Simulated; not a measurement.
# EuNiGe₃: which moments are parallel?

EuNiGe₃ in the tetragonal space group I4mm. Collinear spins, LDA+U. Red arrows stand for moments up, blue ones for moments down; the arrows' direction in space is only a way to draw them. Other atoms are drawn small. Thin lines mark a cell that repeats in the calculation.

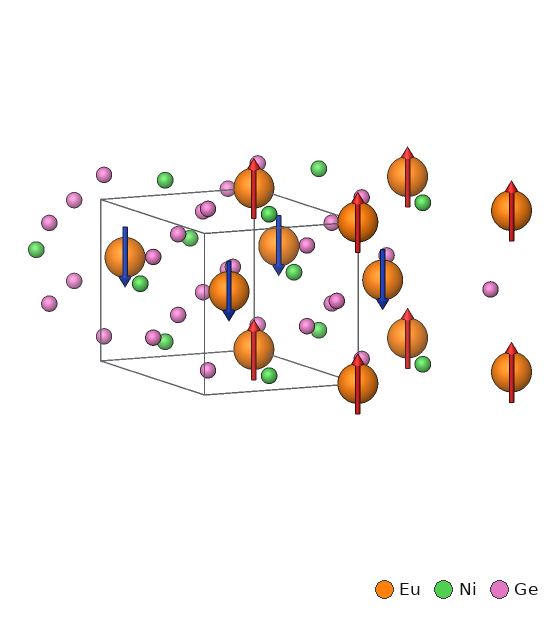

The Eu atoms carry 6.90 μB each, as the program attributes them to the atoms. Counted once each, as many moments point up as down, so the order is antiferromagnetic; the picture shows some atoms more than once. Seen from any one Eu atom, all four Eu at 4.33 Å are antiparallel; of the 8 Eu at 5.78 Å, 4 are parallel and 4 antiparallel; all four Eu at 6.13 Å are parallel. One run doesn't tell whether another order has a lower energy.

The run (SCF, LDA+U, spin-polarised, EuNiGe3, 10 atoms, k-mesh 12×12×6, cutoff 420 eV) took 2.9 min on 4 threads of Arm Neoverse V2, shared host.
